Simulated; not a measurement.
# Energies of collinear orders in EuO

EuO, cubic, space group Fm3̄m (No. 225), a = 5.144 Å. Several collinear patterns were run to self-consistency, and a Heisenberg model was made from the exchange couplings of one of them. Level: PBE+U, with U = 6 eV on Eu f.

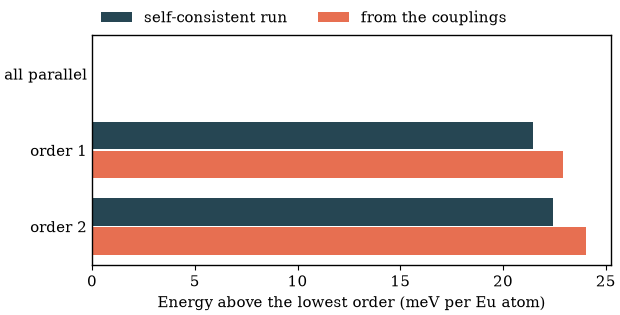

The table tells how many Eu neighbours at a given distance are antiparallel, for the strongest couplings that tell these orders apart (J in meV). Turning one neighbour from parallel to antiparallel adds 2J to the energy per atom. Other couplings, not listed, change the energies by up to 0.82 meV.

| order | of 12 at 3.64 Å (J = 1.45) | of 6 at 5.14 Å (J = 0.40) | self-consistent (meV) | from couplings (meV) |
| --- | --- | --- | --- | --- |
| all parallel | 0 | 0 | 0.00 | 0.00 |
| order 1 | 6 | 6 | 21.5 | 22.9 |
| order 2 | 8 | 0 | 22.4 | 24.0 |

Of the three collinear orders, the one with all moments parallel is lowest. Order 2 costs the most, 22.4 meV. Other patterns weren't tried. The couplings were taken from small rotations of the moments in the lowest state alone, yet they place the other orders to within 1.64 meV. The measured Curie temperature is about 69 K (arXiv:1611.07465).

Unless a measurement is named, the values are calculated.

What the underlying runs cost (PBE+U, spin-polarised, EuO, cutoff 420 eV), all on 4 threads of AMD EPYC 9R14 (Zen 4), shared host:

| run | atoms | k-mesh | wall time |
| --- | --- | --- | --- |
| SCF | 2 | 8×8×8 | 2.8 s |
| SCF | 4 | 8×4×8 | 1.7 s |
| SCF | 4 | 8×8×4 | 1.3 s |
| SCF, exchange couplings and bands, from a saved state | 2 | 8×8×8 | 49 s |

Each time is that of one step. Some steps read the files of earlier runs, which need not all be listed here.
